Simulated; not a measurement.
# C10H18O2: single points with varied inputs

How do the results and run time of C10H18O2 respond when the settings are drawn wide?

Program: an electronic-structure code, Gaussian basis. Level of theory: the settings change from run to run. These are calculated values, not measurements.

## (1) The molecule

An earlier PBE0-D4 in a triple-zeta def2 set relaxation fixed the geometry.

SMILES `CC(C)/C(O)=C/C(=O)C(C)(C)C`, 30 atoms, charge 0, spin multiplicity 1.

Atoms are counted from 1 here; the program's logs count them from 0.

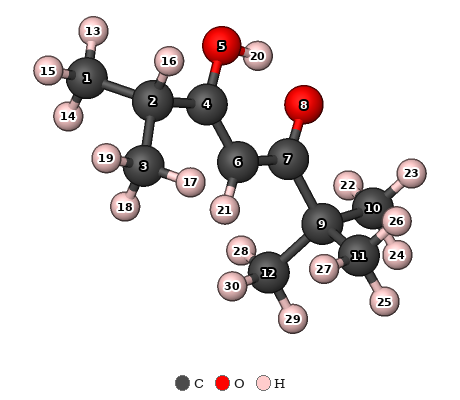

The geometry (carbon dark grey, oxygen red, hydrogen pink); atoms are numbered from 1 in the order of the file.

## (2) r2SCAN0/def2-TZVPD

This run has unrestricted orbitals, a point charge of -1.00 e beside it, high accuracy.

in.yaml reads:

```yaml
crystal:
  periodic: [false, false, false]
  atoms:
    - {symbol: C, position_ang: [-3.671873, -0.512591, -0.830539]}
    - {symbol: C, position_ang: [-2.865602, 0.213907, 0.247299]}
    - {symbol: C, position_ang: [-2.752218, -0.619142, 1.511214]}
    - {symbol: C, position_ang: [-1.547869, 0.645363, -0.322351]}
    - {symbol: O, position_ang: [-1.656084, 1.535556, -1.281547]}
    - {symbol: C, position_ang: [-0.327624, 0.173178, 0.072860]}
    - {symbol: C, position_ang: [0.865359, 0.644785, -0.568341]}
    - {symbol: O, position_ang: [0.810800, 1.485942, -1.480935]}
    - {symbol: C, position_ang: [2.218384, 0.104167, -0.119082]}
    - {symbol: C, position_ang: [3.328987, 0.739111, -0.943717]}
    - {symbol: C, position_ang: [2.418898, 0.440590, 1.361250]}
    - {symbol: C, position_ang: [2.236934, -1.414582, -0.312406]}
    - {symbol: H, position_ang: [-3.766105, 0.097411, -1.728963]}
    - {symbol: H, position_ang: [-3.185904, -1.453680, -1.102071]}
    - {symbol: H, position_ang: [-4.673093, -0.743039, -0.460333]}
    - {symbol: H, position_ang: [-3.393188, 1.146763, 0.483368]}
    - {symbol: H, position_ang: [-2.182224, -0.105273, 2.287928]}
    - {symbol: H, position_ang: [-2.271435, -1.580598, 1.311775]}
    - {symbol: H, position_ang: [-3.747946, -0.828376, 1.907127]}
    - {symbol: H, position_ang: [-0.700620, 1.716535, -1.578259]}
    - {symbol: H, position_ang: [-0.269714, -0.554334, 0.866067]}
    - {symbol: H, position_ang: [3.206745, 0.521838, -2.005782]}
    - {symbol: H, position_ang: [3.335166, 1.824083, -0.830537]}
    - {symbol: H, position_ang: [4.296741, 0.349595, -0.618018]}
    - {symbol: H, position_ang: [3.395783, 0.076744, 1.690596]}
    - {symbol: H, position_ang: [2.387206, 1.520176, 1.526522]}
    - {symbol: H, position_ang: [1.658052, -0.021216, 1.993347]}
    - {symbol: H, position_ang: [2.071821, -1.679565, -1.359483]}
    - {symbol: H, position_ang: [3.211227, -1.810111, -0.013309]}
    - {symbol: H, position_ang: [1.473797, -1.913738, 0.287620]}
basis:
  gaussian: {orbitals: def2-TZVPD, point_charges: [{charge: -1.00, position_ang: [7.815, -0.427, -0.963]}]}
magnetization: {spin_polarized: true, initial_magnetization: 0}
hamiltonian: {xc: {name: r2SCAN0}}
accuracy: high
```

On the command line:

```console
$ dft run in.yaml --threads 11 --pin off --events-out ev --progress --plain --max-ram 166912MiB --backend cuda --devices 0, --max-vram 75GiB
```

Log:

```text
Functional definition: r2SCAN0
  name "r2SCAN0"
  cite "Bursch, Neugebauer, Ehlert & Grimme, J. Chem. Phys. 156, 134105 (2022) doi:10.1063/5.0086040"
  cite "Furness, Kaplan, Ning, Perdew & Sun, J. Phys. Chem. Lett. 11, 8208 (2020) doi:10.1021/acs.jpclett.0c02405"
  cite "Furness, Kaplan, Ning, Perdew & Sun, J. Phys. Chem. Lett. 11, 9248 (2020) doi:10.1021/acs.jpclett.0c03077"
  parent r2scan
  parameter a = 0.25
  parameter k0 = 0.174
  parameter k1 = 0.065
  parameter a1 = 4.9479
  exchange = (1 - a)*r2scan_x(k0 = k0, k1 = k1, a1 = a1) + a*exact_x
  correlation = r2scan_c
10112 factors; integrals over basis functions are off by at most 4.6e-8 eV
mean field evaluation 1: about -14734.6994 eV, gradient 6.7e1 eV
mean field evaluation 2: about -14733.4038 eV, gradient 6.8e1 eV
mean field evaluation 4: about -14754.1361 eV, gradient 4.4e0 eV
mean field evaluation 8: about -14754.2674 eV, gradient 9.7e-2 eV
mean field evaluation 16: about -14754.2675 eV, gradient 4.2e-5 eV
mean field -14754.26746156 eV, -542.2093284106 hartree, gradient 1.5e-8 eV, S^2 0.000000; 0 other end points of the search recorded, 0 dependent functions left out
reference -14754.26746747 eV, -542.2093286280 hartree; 47, 47 occupied and 565, 565 virtual orbitals, 10112 factors
Total energy: -14754.26746747 eV, -542.2093286280 hartree
```

Run time: 14 s. Hardware: 1 × H100 with 11 threads of AMD EPYC 7R13, shared host; peak host memory 3.1 GiB.

⟨S²⟩ 0.000.

## (3) PBEsol/6-31++G**

Options: charge +1, multiplicity 2.

in.yaml, as its differences from that of step 2:

```diff
@@ -34,5 +34,5 @@
 basis:
-  gaussian: {orbitals: def2-TZVPD, point_charges: [{charge: -1.00, position_ang: [7.815, -0.427, -0.963]}]}
-magnetization: {spin_polarized: true, initial_magnetization: 0}
-hamiltonian: {xc: {name: r2SCAN0}}
-accuracy: high
+  gaussian: {orbitals: "6-31++G**"}
+total_charge: 1
+magnetization: {spin_polarized: true, initial_magnetization: 1}
+hamiltonian: {xc: {name: PBEsol}}
```

Same command.

Log:

```text
Functional definition: PBEsol
  name "PBEsol"
  cite "Perdew et al., Phys. Rev. Lett. 100, 136406 (2008) doi:10.1103/PhysRevLett.100.136406"
  cite "Perdew, Burke & Ernzerhof, Phys. Rev. Lett. 77, 3865 (1996) doi:10.1103/PhysRevLett.77.3865"
  parent pbesol
  exchange = pbesol_x
  correlation = pbesol_c
3356 factors; their error is unknown
mean field evaluation 1: about -14627.2378 eV, gradient 9.6e1 eV
mean field evaluation 2: about -14502.8284 eV, gradient 1.7e2 eV
mean field evaluation 4: about -14670.1928 eV, gradient 2.2e1 eV
mean field evaluation 8: about -14672.0025 eV, gradient 8.9e0 eV
mean field evaluation 16: about -14672.1898 eV, gradient 3.2e0 eV
mean field evaluation 32: about -14672.1511 eV, gradient 2.5e-1 eV
mean field evaluation 64: about -14671.8128 eV, gradient 2.1e0 eV
mean field -14672.25675987 eV, -539.1954907125 hartree, gradient 1.6e-5 eV, S^2 0.753240; 6 other end points of the search recorded, 0 dependent functions left out
reference -14672.25688583 eV, -539.1954953415 hartree; 47, 46 occupied and 289, 290 virtual orbitals, 3356 factors
Total energy: -14672.25688583 eV, -539.1954953415 hartree
```

Wall time 9 s (1 × H100 with 11 threads of AMD EPYC 7R13, shared host).

⟨S²⟩ 0.753.

## (4) SVWN5/aug-cc-pVTZ

Options: a grid of angular degree 47, high accuracy.

in.yaml, as its differences from that of step 3:

```diff
@@ -34,5 +34,4 @@
 basis:
-  gaussian: {orbitals: "6-31++G**"}
-total_charge: 1
-magnetization: {spin_polarized: true, initial_magnetization: 1}
-hamiltonian: {xc: {name: PBEsol}}
+  gaussian: {orbitals: aug-cc-pVTZ, final_grid: {core_spheres: 20, valence_spheres: 16, degree: 47}}
+hamiltonian: {xc: {name: SVWN5}}
+accuracy: high
```

Same command.

Log:

```text
Functional definition: SVWN5
  name "SVWN5"
  cite "Dirac, Proc. Camb. Phil. Soc. 26, 376 (1930) doi:10.1017/S0305004100016108"
  cite "Slater, Phys. Rev. 81, 385 (1951) doi:10.1103/PhysRev.81.385"
  cite "Vosko, Wilk & Nusair, Can. J. Phys. 58, 1200 (1980) doi:10.1139/p80-159"
  exchange = slater_x
  correlation = vwn5_c
14218 factors; integrals over basis functions are off by at most 1.7e-8 eV
mean field evaluation 1: about -14590.8789 eV, gradient 1.4e2 eV
mean field evaluation 2: about -14439.6799 eV, gradient 2.7e2 eV
mean field evaluation 4: about -14632.0345 eV, gradient 4.2e1 eV
mean field evaluation 8: about -14635.9541 eV, gradient 8.5e-1 eV
mean field evaluation 16: about -14635.9410 eV, gradient 1.2e-3 eV
mean field -14635.94101351 eV, -537.8609116495 hartree, gradient 4.0e-8 eV, S^2 0.000000; 0 other end points of the search recorded, 0 dependent functions left out
reference -14635.94102319 eV, -537.8609120052 hartree; 47, 47 occupied and 919, 919 virtual orbitals, 14218 factors
Total energy: -14635.94102319 eV, -537.8609120052 hartree
```

Run time: 22 s. Hardware: 1 × H100 with 11 threads of AMD EPYC 7R13, shared host; peak host memory 4.2 GiB.

## (5) SPW92/def2-TZVP

Set apart from the defaults: charge +1, multiplicity 2, density fitting with cc-pVTZ-jkfit, high accuracy.

in.yaml, as its differences from that of step 4:

```diff
@@ -34,4 +34,6 @@
 basis:
-  gaussian: {orbitals: aug-cc-pVTZ, final_grid: {core_spheres: 20, valence_spheres: 16, degree: 47}}
-hamiltonian: {xc: {name: SVWN5}}
+  gaussian: {orbitals: def2-TZVP, fitting: {mean_field: cc-pVTZ-jkfit}}
+total_charge: 1
+magnetization: {spin_polarized: true, initial_magnetization: 1}
+hamiltonian: {xc: {name: SPW92}}
 accuracy: high
```

Same command.

Log:

```text
Functional definition: SPW92
  name "SPW92"
  cite "Dirac, Proc. Camb. Phil. Soc. 26, 376 (1930) doi:10.1017/S0305004100016108"
  cite "Slater, Phys. Rev. 81, 385 (1951) doi:10.1103/PhysRev.81.385"
  cite "Perdew & Wang, Phys. Rev. B 45, 13244 (1992) doi:10.1103/PhysRevB.45.13244"
  exchange = slater_x
  correlation = pw_c
1488 factors; integrals over basis functions are off by at most 6.6e-1 eV
mean field evaluation 1: about -14581.8390 eV, gradient 9.9e1 eV
mean field evaluation 2: about -14475.2174 eV, gradient 1.7e2 eV
mean field evaluation 4: about -14624.3806 eV, gradient 2.1e1 eV
mean field evaluation 8: about -14626.1013 eV, gradient 8.6e0 eV
mean field evaluation 16: about -14626.4607 eV, gradient 6.0e-1 eV
mean field evaluation 32: about -14622.0650 eV, gradient 1.7e1 eV
mean field evaluation 64: about -14626.4211 eV, gradient 3.6e0 eV
mean field -14626.51321671 eV, -537.5144465073 hartree, gradient 2.5e-8 eV, S^2 0.752006; 6 other end points of the search recorded, 0 dependent functions left out
reference -14626.51322259 eV, -537.5144467236 hartree; 47, 46 occupied and 433, 434 virtual orbitals, 1488 factors
Total energy: -14626.51322259 eV, -537.5144467236 hartree
```

Run time: 6.5 s. Hardware: 1 × H100 with 11 threads of AMD EPYC 7R13, shared host.

⟨S²⟩ 0.752.

## (6) PBE0/STO-3G

Set apart from the defaults: high accuracy.

in.yaml, as its differences from that of step 5:

```diff
@@ -34,6 +34,5 @@
 basis:
-  gaussian: {orbitals: def2-TZVP, fitting: {mean_field: cc-pVTZ-jkfit}}
-total_charge: 1
-magnetization: {spin_polarized: true, initial_magnetization: 1}
-hamiltonian: {xc: {name: SPW92}}
+  gaussian: {orbitals: STO-3G}
+hamiltonian: {xc: {name: PBE0}}
 accuracy: high
+output: {forces: true}
```

On the command line:

```console
$ dft run in.yaml --threads 11 --pin off --events-out ev --progress --plain --max-ram 166912MiB --backend cpu
```

Log (excerpt; [...] marks lines left out):

```text
Functional definition: PBE0
  name "PBE0"
  cite "Adamo & Barone, J. Chem. Phys. 110, 6158 (1999) doi:10.1063/1.478522"
  cite "Perdew, Burke & Ernzerhof, Phys. Rev. Lett. 77, 3865 (1996) doi:10.1103/PhysRevLett.77.3865"
  parent pbe
[...]
1978 factors; integrals over basis functions are off by at most 3.7e-8 eV
[...]
mean field -14558.33523737 eV, -535.0089519794 hartree, gradient 6.3e-8 eV, S^2 0.000000; 0 other end points of the search recorded, 0 dependent functions left out
[...]
reference -14558.33524054 eV, -535.0089520956 hartree; 47, 47 occupied and 31, 31 virtual orbitals, 1978 factors
Total energy: -14558.33524054 eV, -535.0089520956 hartree
Atom 0 at    -3.671873    -0.512591    -0.830539 Å, force    -0.375726    -0.499645    -0.312880 eV/Å
Atom 1 at    -2.865602     0.213907     0.247299 Å, force    -0.884520     0.375756     0.268650 eV/Å
[...]
Atom 20 at    -0.269714    -0.554334     0.866067 Å, force     0.064350    -0.226609     0.222841 eV/Å
Atom 21 at     3.206745     0.521838    -2.005782 Å, force    -0.052718    -0.110135    -0.229902 eV/Å
Atom 22 at     3.335166     1.824083    -0.830537 Å, force    -0.018978     0.245356     0.090295 eV/Å
Atom 23 at     4.296741     0.349595    -0.618018 Å, force     0.186990    -0.027521     0.010780 eV/Å
Atom 24 at     3.395783     0.076744     1.690596 Å, force     0.174943    -0.049542     0.096320 eV/Å
Atom 25 at     2.387206     1.520176     1.526522 Å, force    -0.002738     0.209439    -0.004479 eV/Å
Atom 26 at     1.658052    -0.021216     1.993347 Å, force    -0.177794    -0.112546     0.043411 eV/Å
Atom 27 at     2.071821    -1.679565    -1.359483 Å, force    -0.025302    -0.014943    -0.207010 eV/Å
Atom 28 at     3.211227    -1.810111    -0.013309 Å, force     0.169742    -0.108109     0.041624 eV/Å
Atom 29 at     1.473797    -1.913738     0.287620 Å, force    -0.168176    -0.014081     0.133344 eV/Å
Dipole moment:    -0.049846    -0.232723     0.242842 e Å
```

It took 3 s on 11 threads of AMD EPYC 7R13, shared host.

Largest force 3.997 eV/Å, dipole 1.63 D.

(Part 1 of 2 ends here.)
